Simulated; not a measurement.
## Geometry relaxation, with input and output: Ru₆C (part 1 of 2)

The run: geometry relaxation of Ru₆C (slab, 7 atoms in the cell). Method and program: DFT LDA, scalar-relativistic, plane waves, PAW, PAW set soft_1, no spin polarisation.

The structure derives from an entry of the Crystallography Open Database. The input holds or restrains some coordinates. Forces given for the steps count only the free coordinates. Figures and captions count atoms from 1; the log counts them from 0 in places.

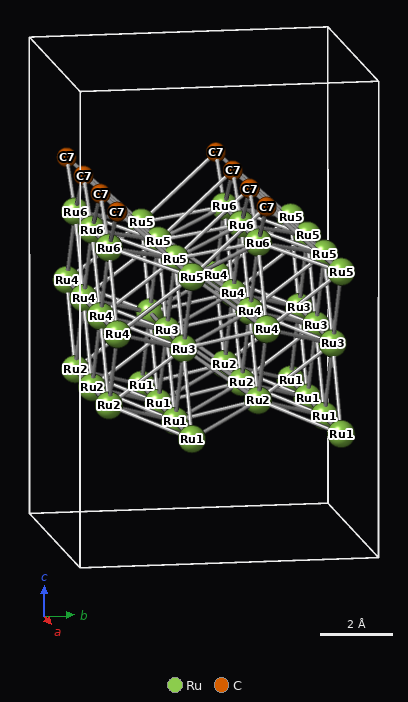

The starting structure (ball-and-stick view of the 3 × 2 repeat of the cell, with the vacuum cut short, seen slightly off an axis; atoms are numbered from 1 in the order of the input). An atom can appear more than once, as a periodic image.

### The input
```yaml
crystal:
  lattice:
    - [2.6740588497, 0.0, 0.0]
    - [0.0, 4.2267609849, 0.0]
    - [0.0, 0.0, 20.7512332531]
  atoms:
    - { symbol: Ru, position: [0.0, 0.75, 0.1927596279] }
    - { symbol: Ru, position: [0.5, 0.25, 0.2299590699] }
    - { symbol: Ru, position: [0.5, 0.75, 0.304357954] }
    - { symbol: Ru, position: [0.0, 0.25, 0.3397181852] }
    - { symbol: Ru, position: [0.0, 0.75, 0.4149217975] }
    - { symbol: Ru, position: [0.5, 0.25, 0.4458160698] }
    - { symbol: C, position: [1.0, 0.25, 0.5074991508] }
basis:
  ecutwfc: 420
kpoints:
  mp_grid: { grid: [10, 6, 1] }
hamiltonian:
  xc: lda
  pseudopotentials: { kind: paw, paw: { folder: soft_1 } }
scf:
  occupations: { method: gaussian, width: 0.1 }
output:
  forces: true
  eigenvalues: true
relax:
  adjacent_minimum: "off"
  f_tol: 0.025
  max_steps: 16
  constraints: [{ sites: [0, 1, 2, 3, 4, 5] }, { sites: [6], fix: xy }]
efield:
  axis: 3
  dipole_correction: true
  ramp_width: 0.04
```

Run on 4 threads of Arm Neoverse N1, 98 GiB of memory available, shared host.

Launched with:
```bash
dft run input.yaml --threads 4 --pin off --max-ram 12288MiB --backend cpu --events-out ev --progress --plain --runs-dir out
```

### Log
```
Warning: [file] the record states the generating functional pbe (its physics header spells it `PBE`), which answers neither for hamiltonian.xc's functional nor for the lda family's — results may be inconsistent (PPs are generated against a specific XC)
Warning: [file] the record states the generating functional pbe (its physics header spells it `PBE`), which answers neither for hamiltonian.xc's functional nor for the lda family's — results may be inconsistent (PPs are generated against a specific XC)
Engine: dft, aarch64-unknown-linux-gnu
Pseudopotentials: kind: paw
Pseudopotential: Ru, paw, valence charge 16, recommended cutoff 420 eV (normal), [file]
Pseudopotential: C, paw, valence charge 4, recommended cutoff 420 eV (normal), [file]
Functional definition: SPW92
  exchange = slater_x
  correlation = pw_c
Crystal: 7 atoms, lattice volume = 234.543 Å³
Basis set: ecut = 420 eV, 4619 PW (Γ)
Bands: 60, of which v1, the nominal top of the filled ones, is band 50 counted from 1 (49 counted from 0)
Symmetry: 4 space group operations
Space group: Pmm2 (ITA 25), of the structure as read, at distance tolerance 6.2e-5 Å
k-points: 24 of 60
Non-local potential: Ru, projectors of the file, l = 0: 3, l = 1: 2, l = 2: 2, l = 3: 1
Non-local potential: C, projectors of the file, l = 0: 2, l = 1: 2, l = 2: 1
PAW form: soft (Blöchl's): semilocal exchange-correlation on the pseudo side does not see the compensation charge
PAW frozen core: Ru, regenerated for the run's functional, and the local potential with it (the file was generated under x = pbe(κ = 0.804, μ = 0.2195149727645171), c = pbe(β = 0.06672455060314922))
PAW frozen core: C, regenerated for the run's functional, and the local potential with it (the file was generated under x = pbe(κ = 0.804, μ = 0.2195149727645171), c = pbe(β = 0.06672455060314922))
PAW one-centre angular grid: Ru, 590 points (default); XC on 64 Gauss nodes
PAW one-centre angular grid: C, 110 points (default); XC on 64 Gauss nodes
Initial density: superposition of atomic densities (neutral atoms: chi_scale 0, normalization atom)
Initial wavefunctions: pseudopotential atomic-orbital guess
Functional: x = slater, c = lda
SCF iter   1: F=—  HF=-34791.528680 eV  |F-HF|=—  |Δ(HF+E_count)|=         —  Δρ=9.08e-2  dr2=3.99e1  ethr=3.10e-3  p=0.000 e·Å  D=3.54e-7 V/Å  ΔV_dip=-0.00 eV  dr2_dipole=1.20e1  V_vac-E_F(+/−)=6.30/6.30 eV  ⟨swp⟩=10.0  Hψ=7003  notcnv=0
efield: sawtooth ramp at fractional position 0.8301 (placed from the atoms, in the widest stretch of the axis that holds none; the zero of the levels goes with the place), width 0.0400; the density the first Hamiltonian is built on has a dipole p = 0.000 e·Å; the dipole correction subtracts the counter field D = 3.54e-7 V/Å, which shifts the + side's vacuum level by -0.00 eV against the − side's; the planar-averaged density in the ramp window peaks in size at 8.9e-7 e/Å³
preconditioner: auto → LDOS  [metal: Δε(μ)=0.067 eV  Ē_g=5.472 eV  σ=0.100 eV  W_gap=0.35  n_scr=42 (ndim 8)  ℏωp=17.5 eV  f_vac=0.556  D(μ)=5.17/eV (n_scr^D=30)  β→1.0]
SCF iter   2: F=—  HF=-34793.246154 eV  |F-HF|=—  |Δ(HF+E_count)|=    1.72e0  Δρ=1.05e-1  dr2=6.45e1  ethr=3.10e-3  p=-0.098 e·Å  D=-7.55e-2 V/Å  ΔV_dip=1.57 eV  dr2_dipole=2.09e1  V_vac-E_F(+/−)=6.58/5.01 eV  ⟨swp⟩=4.0  Hψ=4006  notcnv=0  defer=57
SCF iter   3: F=—  HF=-34785.915731 eV  |F-HF|=—  |Δ(HF+E_count)|=    7.33e0  Δρ=1.35e-2  dr2=4.18e-1  ethr=3.10e-3  p=-0.046 e·Å  D=-3.54e-2 V/Å  ΔV_dip=0.73 eV  dr2_dipole=1.16e-2  V_vac-E_F(+/−)=6.07/5.34 eV  ⟨swp⟩=3.1  Hψ=3775  notcnv=0  defer=42
SCF iter   4: F=—  HF=-34785.821850 eV  |F-HF|=—  |Δ(HF+E_count)|=   9.39e-2  Δρ=4.18e-3  dr2=7.22e-2  ethr=4.18e-4  p=-0.058 e·Å  D=-4.48e-2 V/Å  ΔV_dip=0.93 eV  dr2_dipole=1.37e-2  V_vac-E_F(+/−)=6.19/5.26 eV  ⟨swp⟩=2.8  Hψ=3242  notcnv=0  defer=44
SCF iter   5: F=—  HF=-34785.810506 eV  |F-HF|=—  |Δ(HF+E_count)|=   1.13e-2  Δρ=1.61e-3  dr2=1.52e-2  ethr=7.22e-5  p=-0.059 e·Å  D=-4.55e-2 V/Å  ΔV_dip=0.94 eV  dr2_dipole=2.03e-3  V_vac-E_F(+/−)=6.14/5.20 eV  ⟨swp⟩=2.5  Hψ=2462  notcnv=0  defer=44
SCF iter   6: F=—  HF=-34785.808422 eV  |F-HF|=—  |Δ(HF+E_count)|=   2.08e-3  Δρ=4.14e-4  dr2=6.75e-4  ethr=1.52e-5  p=-0.061 e·Å  D=-4.68e-2 V/Å  ΔV_dip=0.97 eV  dr2_dipole=2.56e-5  V_vac-E_F(+/−)=6.14/5.17 eV  ⟨swp⟩=2.3  Hψ=2161  notcnv=0  defer=44
SCF iter   7: F=—  HF=-34785.808524 eV  |F-HF|=—  |Δ(HF+E_count)|=   1.02e-4  Δρ=1.54e-4  dr2=1.18e-4  ethr=6.75e-7  p=-0.061 e·Å  D=-4.73e-2 V/Å  ΔV_dip=0.98 eV  dr2_dipole=4.41e-7  V_vac-E_F(+/−)=6.12/5.14 eV  ⟨swp⟩=2.4  Hψ=2363  notcnv=0  defer=44
SCF iter   8: F=-34785.808528 eV  HF=-34785.808535 eV  |F-HF|=6.37e-6  |Δ(HF+E_count)|=   1.08e-5  Δρ=4.14e-5  dr2=1.18e-5  ethr=1.56e-8  p=-0.062 e·Å  D=-4.79e-2 V/Å  ΔV_dip=0.99 eV  dr2_dipole=2.32e-6  V_vac-E_F(+/−)=6.12/5.13 eV  ⟨swp⟩=13.9  Hψ=7808  notcnv=0
SCF 1 converged in 8 iterations: F = -34785.808528 eV  dr2 = 1.18e-5
  greatest PAW one-centre occupation: 1.000 electrons in one spin orbital (limit 2), on the Ru atom at site 5 (counted from 0), in its partial waves of l = 0
relax step   1: F+E_penalty+E_count = -34785.80852834 eV  Δ(F+E_penalty+E_count) = +0.000e0 eV  max|allowed force component| = 7.368e-1 eV/Å  Δτ_max = 0.0000 Å  (8 SCF iters, dr2 threshold 1.56e-5 eV, accepted)
Initial density: handed on by an earlier stage of this run
Initial wavefunctions: those handed on with the density
iter 1 solved again at ethr=7.00e-6 eV; its pass at ethr=3.10e-3 eV (dr2=7.00e-3 eV) is discarded
SCF iter   1: F=—  HF=-34785.819867 eV  |F-HF|=—  |Δ(HF+E_count)|=         —  Δρ=9.91e-4  dr2=7.17e-3  ethr=7.00e-6  p=-0.062 e·Å  D=-4.79e-2 V/Å  ΔV_dip=0.99 eV  dr2_dipole=1.92e-3  V_vac-E_F(+/−)=6.12/5.13 eV  ⟨swp⟩=2.0  Hψ=4026  notcnv=0  defer=31
efield: sawtooth ramp at fractional position 0.8301 (handed on by an earlier solve), width 0.0400; the density the first Hamiltonian is built on has a dipole p = -0.062 e·Å; the dipole correction subtracts the counter field D = -4.79e-2 V/Å, which shifts the + side's vacuum level by +0.99 eV against the − side's; the planar-averaged density in the ramp window peaks in size at 1.3e-6 e/Å³
preconditioner: auto → LDOS  [metal: Δε(μ)=0.029 eV  Ē_g=5.017 eV  σ=0.100 eV  W_gap=0.16  n_scr=42 (ndim 8)  ℏωp=17.5 eV  f_vac=0.566  D(μ)=6.49/eV (n_scr^D=36)  β→1.0]
SCF iter   2: F=—  HF=-34785.819660 eV  |F-HF|=—  |Δ(HF+E_count)|=   2.07e-4  Δρ=8.28e-4  dr2=3.96e-3  ethr=7.00e-6  p=-0.061 e·Å  D=-4.70e-2 V/Å  ΔV_dip=0.98 eV  dr2_dipole=6.92e-4  V_vac-E_F(+/−)=6.09/5.12 eV  ⟨swp⟩=2.8  Hψ=2082  notcnv=0  defer=31
SCF iter   3: F=—  HF=-34785.819131 eV  |F-HF|=—  |Δ(HF+E_count)|=   5.29e-4  Δρ=2.13e-4  dr2=3.30e-4  ethr=3.96e-6  p=-0.061 e·Å  D=-4.72e-2 V/Å  ΔV_dip=0.98 eV  dr2_dipole=5.41e-5  V_vac-E_F(+/−)=6.10/5.12 eV  ⟨swp⟩=2.5  Hψ=2097  notcnv=0  defer=31
SCF iter   4: F=-34785.819083 eV  HF=-34785.819090 eV  |F-HF|=7.74e-6  |Δ(HF+E_count)|=   4.06e-5  Δρ=3.50e-5  dr2=7.98e-6  ethr=3.39e-8  p=-0.061 e·Å  D=-4.74e-2 V/Å  ΔV_dip=0.98 eV  dr2_dipole=2.73e-6  V_vac-E_F(+/−)=6.10/5.12 eV  ⟨swp⟩=11.0  Hψ=8082  notcnv=0
SCF 2 converged in 4 iterations: F = -34785.819083 eV  dr2 = 7.98e-6
relax step   2: F+E_penalty+E_count = -34785.81908269 eV  Δ(F+E_penalty+E_count) = -1.055e-2 eV  max|allowed force component| = 3.857e-1 eV/Å  Δτ_max = 0.0188 Å  (4 SCF iters, dr2 threshold 3.39e-5 eV, accepted)
SCF iter   1: F=—  HF=-34785.823746 eV  |F-HF|=—  |Δ(HF+E_count)|=         —  Δρ=1.11e-3  dr2=9.01e-3  ethr=8.27e-5  p=-0.061 e·Å  D=-4.74e-2 V/Å  ΔV_dip=0.98 eV  dr2_dipole=2.18e-3  V_vac-E_F(+/−)=6.10/5.12 eV  ⟨swp⟩=2.4  Hψ=2673  notcnv=0  defer=33
efield: sawtooth ramp at fractional position 0.8301 (handed on by an earlier solve), width 0.0400; the density the first Hamiltonian is built on has a dipole p = -0.061 e·Å; the dipole correction subtracts the counter field D = -4.74e-2 V/Å, which shifts the + side's vacuum level by +0.98 eV against the − side's; the planar-averaged density in the ramp window peaks in size at 1.4e-6 e/Å³
preconditioner: auto → LDOS  [metal: Δε(μ)=0.031 eV  Ē_g=5.036 eV  σ=0.100 eV  W_gap=0.17  n_scr=42 (ndim 8)  ℏωp=17.5 eV  f_vac=0.567  D(μ)=6.54/eV (n_scr^D=36)  β→1.0]
SCF iter   2: F=—  HF=-34785.823495 eV  |F-HF|=—  |Δ(HF+E_count)|=   2.51e-4  Δρ=8.80e-4  dr2=4.07e-3  ethr=9.01e-6  p=-0.060 e·Å  D=-4.60e-2 V/Å  ΔV_dip=0.96 eV  dr2_dipole=6.49e-4  V_vac-E_F(+/−)=6.07/5.12 eV  ⟨swp⟩=3.0  Hψ=2521  notcnv=0  defer=34
SCF iter   3: F=—  HF=-34785.822880 eV  |F-HF|=—  |Δ(HF+E_count)|=   6.15e-4  Δρ=2.12e-4  dr2=3.29e-4  ethr=4.07e-6  p=-0.060 e·Å  D=-4.64e-2 V/Å  ΔV_dip=0.96 eV  dr2_dipole=5.12e-5  V_vac-E_F(+/−)=6.08/5.12 eV  ⟨swp⟩=2.5  Hψ=2190  notcnv=0  defer=34
SCF iter   4: F=—  HF=-34785.822837 eV  |F-HF|=—  |Δ(HF+E_count)|=   4.33e-5  Δρ=3.98e-5  dr2=1.06e-5  ethr=3.29e-7  p=-0.060 e·Å  D=-4.66e-2 V/Å  ΔV_dip=0.97 eV  dr2_dipole=1.71e-6  V_vac-E_F(+/−)=6.08/5.12 eV  ⟨swp⟩=2.9  Hψ=2409  notcnv=0  defer=34
SCF iter   5: F=-34785.822839 eV  HF=-34785.822838 eV  |F-HF|=1.97e-7  |Δ(HF+E_count)|=   1.39e-6  Δρ=1.11e-5  dr2=4.12e-7  ethr=9.30e-9  p=-0.060 e·Å  D=-4.65e-2 V/Å  ΔV_dip=0.97 eV  dr2_dipole=5.27e-9  V_vac-E_F(+/−)=6.08/5.11 eV  ⟨swp⟩=11.8  Hψ=6814  notcnv=0
SCF 3 converged in 5 iterations: F = -34785.822839 eV  dr2 = 4.12e-7
relax step   3: F+E_penalty+E_count = -34785.82283863 eV  Δ(F+E_penalty+E_count) = -3.756e-3 eV  max|allowed force component| = 1.628e-2 eV/Å  Δτ_max = 0.0202 Å  (5 SCF iters, dr2 threshold 9.30e-6 eV, accepted)
iter 1 solved again at ethr=4.11e-10 eV; its pass at ethr=3.10e-3 eV (dr2=4.11e-7 eV) is discarded
SCF iter   1: F=—  HF=-34785.822838 eV  |F-HF|=—  |Δ(HF+E_count)|=         —  Δρ=1.11e-5  dr2=4.12e-7  ethr=4.11e-10  p=-0.060 e·Å  D=-4.65e-2 V/Å  ΔV_dip=0.97 eV  dr2_dipole=5.26e-9  V_vac-E_F(+/−)=6.08/5.11 eV  ⟨swp⟩=1.0  Hψ=3505  notcnv=0
efield: sawtooth ramp at fractional position 0.8301 (handed on by an earlier solve), width 0.0400; the density the first Hamiltonian is built on has a dipole p = -0.060 e·Å; the dipole correction subtracts the counter field D = -4.65e-2 V/Å, which shifts the + side's vacuum level by +0.97 eV against the − side's; the planar-averaged density in the ramp window peaks in size at 1.4e-6 e/Å³
preconditioner: auto → LDOS  [metal: Δε(μ)=0.029 eV  Ē_g=5.035 eV  σ=0.100 eV  W_gap=0.16  n_scr=42 (ndim 8)  ℏωp=17.5 eV  f_vac=0.567  D(μ)=6.56/eV (n_scr^D=36)  β→1.0]
SCF iter   2: F=—  HF=-34785.822839 eV  |F-HF|=—  |Δ(HF+E_count)|=   5.73e-7  Δρ=9.88e-6  dr2=5.71e-7  ethr=4.11e-10  p=-0.060 e·Å  D=-4.65e-2 V/Å  ΔV_dip=0.97 eV  dr2_dipole=1.87e-8  V_vac-E_F(+/−)=6.08/5.11 eV  ⟨swp⟩=2.2  Hψ=2473  notcnv=0
SCF iter   3: F=-34785.822839 eV  HF=-34785.822839 eV  |F-HF|=1.54e-8  |Δ(HF+E_count)|=   1.44e-7  Δρ=2.17e-6  dr2=1.96e-8  ethr=1.00e-10  p=-0.060 e·Å  D=-4.65e-2 V/Å  ΔV_dip=0.97 eV  dr2_dipole=7.70e-10  V_vac-E_F(+/−)=6.08/5.11 eV  ⟨swp⟩=4.2  Hψ=7177  notcnv=0
SCF 4 converged in 3 iterations: F = -34785.822839 eV  dr2 = 1.96e-8
relax step   4: F+E_penalty+E_count = -34785.82283887 eV  Δ(F+E_penalty+E_count) = -2.477e-7 eV  max|allowed force component| = 1.636e-2 eV/Å  Δτ_max = 0.0000 Å  (3 SCF iters, accepted)
```

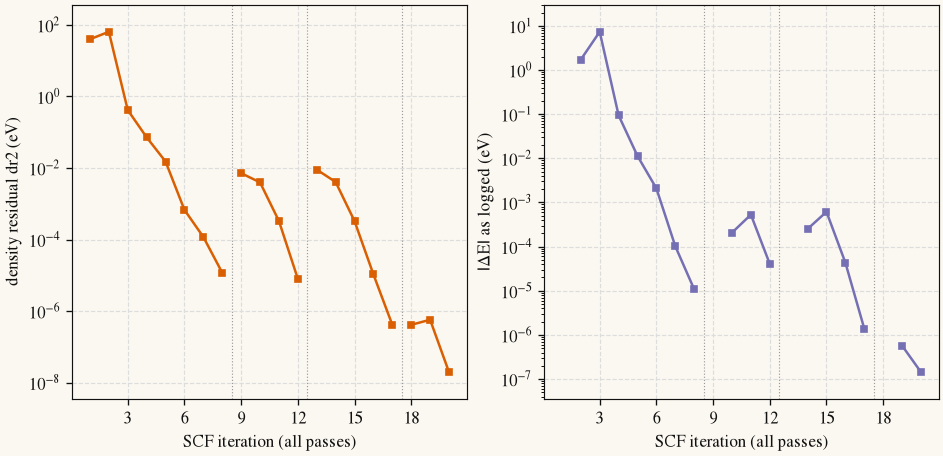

Convergence of the self-consistent field: density residual dr2 and size of the energy change against the SCF iteration. The dotted lines part the SCF passes of the relaxation: geometry steps, rejected trials and re-solves on a re-selected basis. The passes take 8, 4, 5 and 3 iterations.

Time and hardware: the LDA relaxation behind this (7 atoms in its input) took 54 s (wall time) on 4 threads of Arm Neoverse N1. The machine was shared, so the time is rough. The program was a development build.
